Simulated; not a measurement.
# BN (P6_3mc): the host for defect calculations

Aim: the runs on the perfect crystal BN (P6_3mc) that a defect calculation needs first.

Main program and level: unnamed code; plane-wave PAW DFT, r2SCAN; relaxation of the host's cell and atoms; PAW set soft_1, in the first sound run; inputs show where later runs differ.

## Step 1: Starting point

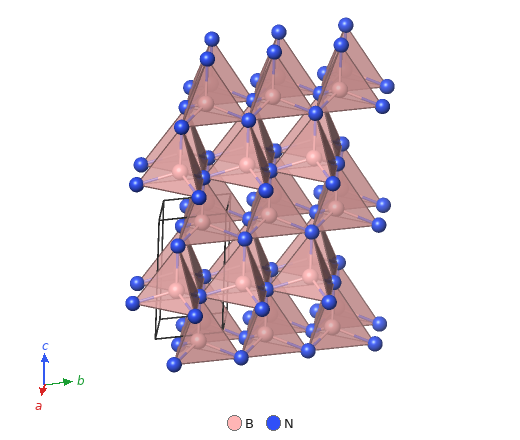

The starting structure, seen slightly off an axis (boron pink, nitrogen blue). 2×3×2 cells are drawn. Some periodic images of atoms are drawn too.

## Step 2: Host cell relaxation

Lattice and positions are set free, within the symmetry that the program keeps.

Contents of cell/input.yaml:

```yaml
crystal:
  lattice:
    - [2.55, 0.0, 0.0]
    - [-1.275, 2.2083648, 0.0]
    - [0.0, 0.0, 4.2]
  atoms:
    - { symbol: B, position: [0.333333, 0.666667, 0.0] }
    - { symbol: B, position: [0.666667, 0.333333, 0.5] }
    - { symbol: "N", position: [0.333333, 0.666667, 0.376] }
    - { symbol: "N", position: [0.666667, 0.333333, 0.876] }
basis:
  ecutwfc: 500
  xc_grid: 2
hamiltonian:
  xc: r2scan
  pseudopotentials: { kind: paw, paw: { folder: soft_1 } }
kpoints:
  mp_grid: { grid: [12, 12, 7] }
scf:
  occupations: { method: fixed }
  max_iter: 100
relax:
  f_tol: 0.005
  max_steps: 60
  cell: {}
output:
  forces: true
  stress: true
checkpoint:
  write: "../cell.run"
  compress: false
  write_wavefunctions: false
  write_every: 100000
```

Run with:

```console
$ dft run input.yaml --threads 8 --pin off --max-ram 22609MiB --backend cpu --events-out ev --progress --plain --runs-dir out
```

Numbers of over 12 decimals in the logs are rounded to 6 here.

The log of the run:

```text
[... repeated set-up lines and file paths are left out, and long positions are rounded to six places ...]
Warning: the atoms were moved onto the symmetric positions of the space group found under crystal.symmetry.tolerance 1.0e-5 (fractional; [...]
Engine: dft, aarch64-unknown-linux-gnu
Pseudopotentials: kind: paw
Pseudopotential: B, paw, valence charge 3, recommended cutoff 500 eV (meta_gga), soft_1/B.paw
Pseudopotential: N, paw, valence charge 5, recommended cutoff 500 eV (meta_gga), soft_1/N.paw
Functional definition: r2SCAN
  parameter k0 = 0.174
  parameter k1 = 0.065
  parameter a1 = 4.9479
  exchange = r2scan_x(k0 = k0, k1 = k1, a1 = a1)
  correlation = r2scan_c
Crystal: 4 atoms, lattice volume = 23.652 Å³
Basis set: ecut = 500 eV, 591 PW (Γ), exchange–correlation on 40×40×64 points (8 copies of the dense FFT grid, shifted against one another)
Bands: 12, of which v1, the nominal top of the filled ones, is band 8 counted from 1 (7 counted from 0)
Symmetry: 12 space group operations
Space group: P63mc (ITA 186), of the structure as read, at distance tolerance 2.9e-5 Å
k-points: 76 of 1008 (time reversal used)
Non-local potential: B, projectors of the file, l = 0: 2, l = 1: 2, l = 2: 1
Non-local potential: N, projectors of the file, l = 0: 2, l = 1: 2, l = 2: 1
PAW form: soft (Blöchl's): semilocal exchange-correlation on the pseudo side does not see the compensation charge
PAW frozen core: B, regenerated for the run's functional (the file was generated under x = pbe(κ = 0.804, μ = 0.219515), c = pbe(β = 0.066725))
PAW frozen core: N, regenerated for the run's functional (the file was generated under x = pbe(κ = 0.804, μ = 0.219515), c = pbe(β = 0.066725))
PAW one-centre angular grid: B, 302 points (default); XC on 223 of its mesh's 2233 points in the sphere
PAW one-centre angular grid: N, 302 points (default); XC on 160 Gauss nodes
Initial density: superposition of atomic densities (chi_scale 0.1, normalization cell, long waves kept (reshape's long-wave potential 0.00 eV rms))
Initial wavefunctions: pseudopotential atomic-orbital guess
Functional: x = r2scan, c = r2scan; τ floored in thin density (d = 2e-4 eV/Å³)
SCF iter   1: F=—  HF=-1088.451088 eV  |F-HF|=—  |Δ(HF+E_count)|=         —  Δρ=1.45e-1  dr2=4.03e0  dr2_τ=9.79e-1  ethr=3.10e-3  ⟨swp⟩=4.5  Hψ=4354  notcnv=0  defer=130
preconditioner: auto → none  [insulator: Δε(μ)=7.076 eV  Ē_g=19.270 eV  n_scr=2 (ndim 8)  ℏωp=30.5 eV  f_vac=0.000  ε∞_Penn≈3.5]
SCF iter   2: F=—  HF=-1087.871849 eV  |F-HF|=—  |Δ(HF+E_count)|=   5.79e-1  Δρ=6.09e-2  dr2=4.33e-1  dr2_τ=1.18e-1  ethr=3.10e-3  ⟨swp⟩=2.6  Hψ=2484  notcnv=0  defer=121
SCF iter   3: F=—  HF=-1087.926488 eV  |F-HF|=—  |Δ(HF+E_count)|=   5.46e-2  Δρ=2.52e-2  dr2=7.87e-2  dr2_τ=5.57e-3  ethr=2.71e-3  ⟨swp⟩=3.0  Hψ=1526  notcnv=0  defer=140
SCF iter   4: F=—  HF=-1087.939805 eV  |F-HF|=—  |Δ(HF+E_count)|=   1.33e-2  Δρ=1.86e-3  dr2=3.23e-4  dr2_τ=5.30e-5  ethr=4.92e-4  ⟨swp⟩=3.0  Hψ=1676  notcnv=0  defer=148
SCF iter   5: F=—  HF=-1087.940013 eV  |F-HF|=—  |Δ(HF+E_count)|=   2.07e-4  Δρ=2.60e-4  dr2=6.49e-6  dr2_τ=6.56e-7  ethr=2.02e-6  ⟨swp⟩=2.1  Hψ=1526  notcnv=0  defer=148
SCF iter   6: F=—  HF=-1087.940019 eV  |F-HF|=—  |Δ(HF+E_count)|=   5.69e-6  Δρ=2.42e-5  dr2=5.36e-8  dr2_τ=5.55e-9  ethr=6.25e-10  ⟨swp⟩=3.2  Hψ=3937  notcnv=0
SCF iter   7: F=-1087.940019 eV  HF=-1087.940019 eV  |F-HF|=2.09e-10  |Δ(HF+E_count)|=   7.54e-8  Δρ=1.90e-6  dr2=5.24e-10  dr2_τ=5.48e-11  ethr=3.35e-10  ⟨swp⟩=2.0  Hψ=3344  notcnv=0
SCF 1 converged in 7 iterations: F = -1087.940019 eV  dr2 = 5.24e-10
  greatest PAW one-centre occupation: 0.801 electrons in one spin orbital (limit 2), on the N atom at site 3 (counted from 0), in its partial waves of l = 0
relax step   1: F+E_penalty+E_count = -1087.94001867 eV  Δ(F+E_penalty+E_count) = +0.000e0 eV  max|allowed force component| = 1.353e-1 eV/Å  Δτ_max = 0.0000 Å  P = -1.325 GPa  Ω = 23.652 Å³  (7 SCF iters, dr2 threshold 1.00e-7 eV, accepted)
[... the SCF cycles and remarks between the steps are left out from here to the last step ...]
relax step   2: F+E_penalty+E_count = -1087.94170654 eV  Δ(F+E_penalty+E_count) = -1.688e-3 eV  max|allowed force component| = 1.188e-2 eV/Å  Δτ_max = 0.0031 Å  P = -0.585 GPa  Ω = 23.601 Å³  energy of the carried Pulay correction = +2.209e-5 eV  (4 SCF iters, dr2 threshold 4.00e-7 eV, accepted)
relax step   3: F+E_penalty+E_count = -1087.94202091 eV  Δ(F+E_penalty+E_count) = -3.144e-4 eV  max|allowed force component| = 2.086e-2 eV/Å  Δτ_max = 0.0007 Å  P = -0.400 GPa  Ω = 23.591 Å³  energy of the carried Pulay correction = +2.665e-5 eV  (3 SCF iters, dr2 threshold 4.00e-7 eV, accepted)
relax step   4: F+E_penalty+E_count = -1087.94209221 eV  Δ(F+E_penalty+E_count) = -7.130e-5 eV  max|allowed force component| = 1.001e-2 eV/Å  Δτ_max = 0.0007 Å  P = -0.018 GPa  Ω = 23.567 Å³  energy of the carried Pulay correction = +3.719e-5 eV  (3 SCF iters, dr2 threshold 4.00e-7 eV, accepted)
relax step   5: F+E_penalty+E_count = -1087.94209795 eV  Δ(F+E_penalty+E_count) = -5.742e-6 eV  max|allowed force component| = 4.649e-5 eV/Å  Δτ_max = 0.0002 Å  P = -0.000 GPa  Ω = 23.566 Å³  energy of the carried Pulay correction = +3.751e-5 eV  (3 SCF iters, dr2 threshold 1.68e-8 eV, accepted)
Initial wavefunctions: pseudopotential atomic-orbital guess (no wavefunctions were taken with the density)
iter 1 solved again at ethr=3.78e-8 eV; its pass at ethr=3.10e-3 eV (dr2=6.05e-6 eV) is discarded
SCF iter   1: F=—  HF=-1087.942060 eV  |F-HF|=—  |Δ(HF+E_count)|=         —  Δρ=1.39e-5  dr2=1.61e-8  dr2_τ=2.00e-8  ethr=3.78e-8  ⟨swp⟩=3.0  Hψ=7248  notcnv=0  defer=147
SCF iter   2: F=—  HF=-1087.942060 eV  |F-HF|=—  |Δ(HF+E_count)|=   2.37e-7  Δρ=6.46e-6  dr2=1.83e-9  dr2_τ=1.71e-9  ethr=1.01e-10  ⟨swp⟩=2.0  Hψ=1518  notcnv=0  defer=61
SCF iter   3: F=—  HF=-1087.942060 eV  |F-HF|=—  |Δ(HF+E_count)|=   2.61e-9  Δρ=3.05e-6  dr2=3.53e-10  dr2_τ=2.04e-10  ethr=1.15e-11  ⟨swp⟩=2.3  Hψ=1543  notcnv=0  defer=61
SCF iter   4: F=-1087.942060 eV  HF=-1087.942060 eV  |F-HF|=1.36e-12  |Δ(HF+E_count)|=  9.12e-10  Δρ=1.68e-7  dr2=2.34e-12  dr2_τ=5.52e-13  ethr=1.00e-12  ⟨swp⟩=3.0  Hψ=3599  notcnv=0
SCF 6 converged in 4 iterations: F = -1087.942060 eV  dr2 = 2.34e-12
relax step   6: F+E_penalty+E_count = -1087.94205987 eV  Δ(F+E_penalty+E_count) = +3.808e-5 eV  max|allowed force component| = 4.483e-5 eV/Å  Δτ_max = 0.0000 Å  P = +0.002 GPa  Ω = 23.566 Å³  stress off target by 2.48e-3 GPa  SCF on the basis re-selected at this cell (its energy is not comparable with the rows above)  (4 SCF iters)
basis re-selected at this cell: Δ(F+E_penalty+E_count) = +3.808e-5 eV, ΔP = +0.002 GPa vs the last step (what re-selecting the basis moved, of the pressure what is left beyond the Pulay correction that the steps carried, after the strain that the cell walked [...]
SCF converged after 4 iterations
Free energy (F): -1087.942060 eV
Harris-Foulkes:  -1087.942060 eV  (|F-HF|=1.36e-12)
Internal energy: -1087.942060 eV  (E = F + TS)
E sigma→0 (E₀):  -1087.942060 eV
Fermi energy:    11.199127 eV
--- Per-component energies (eV) ---
  E_band       = 44.146845
  E_kinetic    = 368.292036
  E_local      = -319.192704  (includes V_loc(G=0)·N_el)
  E_nonlocal   = 83.289279
  E_hartree    = 99.870121
  E_xc         = -183.986395
  E_vxc        = -253.298398  (∫ρ·V_xc dr)
  E_paw        = -419.678219  (= ΣΔE_a)
  E_vpaw       = -48.498134  (= ΣTr[D̂ρ^β])
  E_aug_tail   = 0.000046  (compensation charges beyond the density's cutoff)
  E_vtau       = 13.814463  (kinetic-family band-sum trace: ∫τ·v_τ [+ j·A + Jᵃ·Aᵃ] dr)
  E_ewald      = -716.440211
  E_core_change = -0.096014  (= ΣΔE_core)
  E_smearing   = -0.000000  (= −TS)
  E_closure    = -0.000000  (closes the sum)
  Σ components = -1087.942060   (vs F -1087.942060, Δ=0.00e0)
--- Forces (eV/Å), atoms counted from 1 ---
  atom   1  B      0.00000000     0.00000000    -0.00022888
  atom   2  B      0.00000000    -0.00000000    -0.00022888
  atom   3  N      0.00000000    -0.00000000    -0.00031853
  atom   4  N     -0.00000000     0.00000000    -0.00031853
  max |Σ_I F_I| component: 1.09e-3 eV/Å
--- Stress (GPa, compression-positive) ---
        0.002476       0.000000      -0.000000
       -0.000000       0.002476      -0.000000
       -0.000000      -0.000000       0.000364
  P = ⅓ Tr σ = 0.0018 GPa (0.018 kbar)
--- Relaxed structure (5 steps of the walk, 5 accepted, 1 SCFs on fresh bases) ---
  F+E_penalty+E_count = -1087.94205987 eV   max|allowed force component| = 4.483e-5 eV/Å   (the final SCF, on the basis selected at the relaxed cell)
  cell:  # Å, volume = 23.5664 Å³
    - [2.543319, 0, 0]
    - [-1.271660, 2.202579, 0]
    - [0, 0, 4.206879]
  atoms:
    - { symbol: B, position: [0.333333, 0.666667, 0.000698] }
    - { symbol: B, position: [0.666667, 0.333333, 0.500698] }
    - { symbol: N, position: [0.333333, 0.666667, 0.375302] }
    - { symbol: N, position: [0.666667, 0.333333, 0.875302] }
```

It took 4.7 s on 8 threads of Arm Neoverse V2, shared host; peak memory 0.36 GiB; 24 s of CPU time.

Relaxation path:

```csv
step,energy less that of the first step (eV),largest force component (eV/Å),pressure (GPa),volume (Å³)
1,0.0000,0.1353,-1.33,23.65
2,-0.0017,0.0119,-0.59,23.60
3,-0.0020,0.0209,-0.40,23.59
4,-0.0021,0.0100,-0.02,23.57
5,-0.0021,0.0000,0.00,23.57
6*,-0.0020,0.0000,0.00,23.57
```

Relaxation steps marked * repeat the geometry before them on a plane-wave basis chosen anew for their cell, so energy and pressure can jump there.

Forces are held to the 12 operations that the run works with; a distortion that breaks them can't arise in this run.

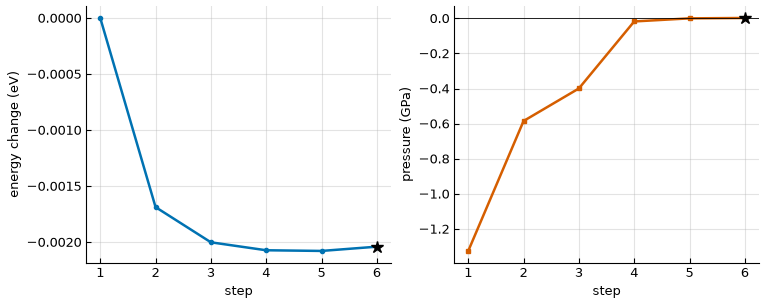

Energy and pressure along the relaxation. Stars mark steps on a basis chosen anew.

```csv
"conventional cell, symmetrised",before,after,change
a (Å),2.550,2.543,-0.3 %
b (Å),2.550,2.543,-0.3 %
c (Å),4.200,4.207,+0.2 %
volume (Å³/atom),5.91,5.89,-0.4 %
```

The relaxed structure:

```
B N
1.0
     2.54332    0.00000    0.00000
    -1.27166    2.20258    0.00000
     0.00000    0.00000    4.20688
B N
2 2
Direct
  0.33333 0.66667 0.00070
  0.66667 0.33333 0.50070
  0.33333 0.66667 0.37530
  0.66667 0.33333 0.87530
```

This step gave:

```
pressure : 0.001772 GPa
```

The relaxation ends with a largest force component of 4.5e-5 eV/Å and a pressure of 0.00 GPa.

## Step 3: Dielectric tensors of the host

The response to a uniform electric field gives the electronic dielectric tensor.

This step: plane-wave PAW DFPT, PBEsol; dielectric tensors, Born charges and zone-centre modes of the host; PAW set soft_1.

Contents of eps/input.yaml:

```yaml
crystal:
  lattice:
    - [2.5433192133, 0.0, 0.0]
    - [-1.2716596067, 2.2025790487, 0.0]
    - [0.0, 0.0, 4.2068785944]
  atoms:
    - { symbol: B, position: [0.3333333333, 0.6666666667, 0.0006978794] }
    - { symbol: B, position: [0.6666666667, 0.3333333333, 0.5006978794] }
    - { symbol: "N", position: [0.3333333333, 0.6666666667, 0.3753021206] }
    - { symbol: "N", position: [0.6666666667, 0.3333333333, 0.8753021206] }
basis:
  ecutwfc: 420
hamiltonian:
  xc: pbesol
  pseudopotentials: { kind: paw, paw: { folder: soft_1 }, xc_functional: pbe }
kpoints:
  mp_grid: { grid: [11, 11, 6] }
scf:
  occupations: { method: fixed }
  max_iter: 100
phonons:
  method: dfpt
  dielectric: true
  rigid_motions: translations
```

The log of the run:

```text
[...]
Crystal: 4 atoms, lattice volume = 23.566 Å³
Basis set: ecut = 420 eV, 465 PW (Γ), exchange–correlation on 36×36×60 points (8 copies of the dense FFT grid, shifted against one another)
Bands: 12, of which v1, the nominal top of the filled ones, is band 8 counted from 1 (7 counted from 0)
Symmetry: 12 space group operations
k-points: 204 of 726 (irreducible under 2 space group operations, time reversal used)
[...]
SCF iter   1: F=—  HF=-1068.890939 eV  |F-HF|=—  |Δ(HF+E_count)|=         —  Δρ=1.40e-1  dr2=3.73e0  ethr=3.10e-3  ⟨swp⟩=4.0  Hψ=11151  notcnv=0  defer=183
[...]
SCF iter   8: F=-1067.612338 eV  HF=-1067.612338 eV  |F-HF|=1.14e-12  |Δ(HF+E_count)|=  5.52e-10  Δρ=1.81e-7  dr2=3.59e-12  ethr=1.00e-12  ⟨swp⟩=5.1  Hψ=15161  notcnv=0
SCF 1 converged in 8 iterations: F = -1067.612338 eV  dr2 = 3.59e-12
[...]
NSCF: frozen V_eff on 6 k-points
DFPT response loops at Γ: preconditioner auto → none (the input reference at scf.mixing.eps_inf says where Resta's filter doesn't serve); β = 0.50; Broyden in place of MSR1
── the response to a field inside a basis, on 12×12×6 k-points: an SCF that follows is theirs, and a resumed run solves both again ──
Bands: 9, of which v1, the nominal top of the filled ones, is band 8 counted from 1 (7 counted from 0)
k-points: 126 of 864 (irreducible under 4 space group operations, time reversal used)
[...]
Eigensolver: Dense (126 Hₖ)
SCF iter   1: F=—  HF=-1067.614819 eV  |F-HF|=—  |Δ(HF+E_count)|=         —  Δρ=4.49e-4  dr2=5.90e-6  ethr=1.00e-1
[...]
SCF iter   4: F=-1067.614825 eV  HF=-1067.614825 eV  |F-HF|=5.61e-10  |Δ(HF+E_count)|=   9.16e-8  Δρ=5.77e-6  dr2=2.21e-9  ethr=2.75e-9
SCF 1 converged in 4 iterations: F = -1067.614825 eV  dr2 = 2.21e-9
[...]
SCF converged after 8 iterations
Free energy (F): -1067.612338 eV
[...]
Internal energy: -1067.612338 eV  (E = F + TS)
E sigma→0 (E₀):  -1067.612338 eV
Fermi energy:    11.321710 eV
[...]
--- Band table (eV; the first three rows and the last of 204) ---
  k-point 0: bands = [... 4 lower, 9.1813, 11.0504, 11.3217, 11.3217, 19.6488, 19.6488, 19.8744, 20.8198]
  k-point 1: bands = [... 4 lower, 9.2995, 10.1459, 11.1436, 11.1436, 19.8481, 19.8481, 20.2375, 20.8126]
  [... further k-points left out ...]
--- Phonons (Γ-DFPT): 4 representative perturbations + reference, on 204 of 726 k-points (Σ response iterations 12) ---
  k mesh reduced under 2 symmetry operations, with k and −k counted as one. Each operation leaves every solved perturbation unchanged. A smaller set is not considered because the run solves the response to a homogeneous field
  ASR residual: 2.962e-5 → 0.000e0 eV/Å²; symmetrization residual: 1.964e-5 eV/Å²
  ASR residual per site (eV/Å²): 2.96e-5 2.96e-5 2.57e-5 2.57e-5
  Γ frequencies (cm⁻¹): 0.00 0.00 0.00 468.42 468.42 957.31 957.31 960.89 1020.16 1054.70 1054.70 1113.97
  ε∞ (high-frequency dielectric tensor):
        4.593584    -0.000000     0.000000
       -0.000000     4.593584     0.000000
        0.000000     0.000000     4.757221
  ε⁰ (static dielectric tensor: ions relaxed, cell fixed):
        6.672743    -0.000000     0.000000
       -0.000000     6.672743    -0.000000
        0.000000    -0.000000     7.225739
  ε⁰ − ε∞ (ionic part):
        2.079159    -0.000000     0.000000
       -0.000000     2.079159    -0.000000
        0.000000    -0.000000     2.468518
  softest optical mode at Γ: 468.42 cm⁻¹; the repairs (sum rule, projections) moved no ω² at Γ by more than (2.58 cm⁻¹)²
  Born effective charges Z* (e; rows j = field, columns β = displacement):
    site 0:
         1.83825   -0.00000    0.00000
        -0.00000    1.83825   -0.00000
         0.00000    0.00000    1.93740
    site 1:
         1.83825   -0.00000    0.00000
        -0.00000    1.83825   -0.00000
         0.00000   -0.00000    1.93740
    site 2:
        -1.83825    0.00000   -0.00000
         0.00000   -1.83825    0.00000
        -0.00000   -0.00000   -1.93740
    site 3:
        -1.83825    0.00000   -0.00000
         0.00000   -1.83825   -0.00000
        -0.00000    0.00000   -1.93740
  Z* charge neutrality: 1.396e-3 e pre-enforcement
  solved inside a basis spanned on kpoints, on 12×12×6 k-points, its susceptibility summed on 16×16×8: ε∞ is read to err by 1.2e-2, Z* by 7.1e-3 e (field_mesh: kpoints solves on kpoints); Z* is corrected for what the basis lacks
  optical modes at Γ without the LO–TO term, one row a degenerate level:
      ω (cm⁻¹)  modes    IR ((D/Å)²/amu)
        468.42      2             0.0000
        957.31      2             0.0000
        960.89      1             0.0000
       1020.16      1            28.3862
       1054.70      2            51.1106
       1113.97      1             0.0000
  optical modes at Γ + LO–TO along q̂ = [1.0000, 0.0000, 0.0000]:
      ω (cm⁻¹)  modes    IR ((D/Å)²/amu)
        468.42      2             0.0000
        957.31      2             0.0000
        960.89      1             0.0000
       1020.16      1            28.3862
       1054.70      1            25.5553
       1113.97      1             0.0000
       1271.18      1            25.5553
  optical modes at Γ + LO–TO along q̂ = [0.0000, 1.0000, 0.0000]:
      ω (cm⁻¹)  modes    IR ((D/Å)²/amu)
        468.42      2             0.0000
        957.31      2             0.0000
        960.89      1             0.0000
       1020.16      1            28.3862
       1054.70      1            25.5553
       1113.97      1             0.0000
       1271.18      1            25.5553
  optical modes at Γ + LO–TO along q̂ = [0.0000, 0.0000, 1.0000]:
      ω (cm⁻¹)  modes    IR ((D/Å)²/amu)
        468.42      2             0.0000
        957.31      2             0.0000
        960.89      1             0.0000
       1054.70      2            51.1106
       1113.97      1             0.0000
       1257.29      1            28.3862
```

The job ended after 15 s (8 threads; peak memory 0.55 GiB; 79 s of CPU time).

Electronic dielectric tensor:

```
4.59 0.00 0.00
0.00 4.59 0.00
0.00 0.00 4.76
```

Static dielectric tensor:

```
6.67 0.00 0.00
0.00 6.67 0.00
0.00 0.00 7.23
```

The principal values of the electronic dielectric tensor are 4.59, 4.59 and 4.76. The principal values of the static dielectric tensor are 6.67, 6.67 and 7.23.

## Step 4: Primitive cell on a dense mesh

A dense mesh gives the host's converged energy, against which the supercell's sampling is tested.

This step: plane-wave PAW DFT, r2SCAN; single point of the host's primitive cell on a dense mesh; PAW set soft_1.

Contents of dense/input.yaml:

```yaml
crystal:
  lattice:
    - [2.5433192133, 0.0, 0.0]
    - [-1.2716596067, 2.2025790487, 0.0]
    - [0.0, 0.0, 4.2068785944]
  atoms:
    - { symbol: B, position: [0.3333333333, 0.6666666667, 0.0006978794] }
    - { symbol: B, position: [0.6666666667, 0.3333333333, 0.5006978794] }
    - { symbol: "N", position: [0.3333333333, 0.6666666667, 0.3753021206] }
    - { symbol: "N", position: [0.6666666667, 0.3333333333, 0.8753021206] }
basis:
  ecutwfc: 500
  xc_grid: 2
hamiltonian:
  xc: r2scan
  pseudopotentials: { kind: paw, paw: { folder: soft_1 } }
kpoints:
  mp_grid: { grid: [12, 12, 7] }
scf:
  occupations: { method: fermi_dirac, width: 0.01 }
  max_iter: 80
```

The log of the run:

```text
[...]
Crystal: 4 atoms, lattice volume = 23.566 Å³
Basis set: ecut = 500 eV, 591 PW (Γ), exchange–correlation on 40×40×64 points (8 copies of the dense FFT grid, shifted against one another)
Bands: 12, of which v1, the nominal top of the filled ones, is band 8 counted from 1 (7 counted from 0)
Symmetry: 12 space group operations
[...]
k-points: 76 of 1008 (time reversal used)
[...]
SCF iter   1: F=—  HF=-1088.456537 eV  |F-HF|=—  |Δ(HF+E_count)|=         —  Δρ=1.46e-1  dr2=4.04e0  dr2_τ=9.87e-1  ethr=3.10e-3  ⟨swp⟩=5.0  Hψ=5125  notcnv=0
[...]
SCF iter   7: F=-1087.942060 eV  HF=-1087.942060 eV  |F-HF|=1.68e-10  |Δ(HF+E_count)|=   7.70e-8  Δρ=1.79e-6  dr2=4.60e-10  dr2_τ=4.93e-11  ethr=3.32e-10  ⟨swp⟩=1.0  Hψ=2736  notcnv=0
SCF 1 converged in 7 iterations: F = -1087.942060 eV  dr2 = 4.60e-10
[...]
SCF converged after 7 iterations
Free energy (F): -1087.942060 eV
[...]
Internal energy: -1087.942060 eV  (E = F + TS)
E sigma→0 (E₀):  -1087.942060 eV
Fermi energy:    14.071150 eV
[...]
```

Wall time 1.1 s (8 threads); peak memory 0.32 GiB.

(Part 1 of 5 ends here.)

[Logs are printed without paths, hosts, clocks, repeated set-up lines and the standing remarks that a program may print on its own settings, such as how far it seeks lower states.]

[Hosts, paths, dates, database ids (printed as entryN), source tags and the programs' standing remarks are cut or masked in the printed files.]

[Runs of the host that timed out are not shown.]

[For some hosts the program warned that the k-mesh of the response run may be too coarse for force constants and the static dielectric constant; such warnings are not always shown.]
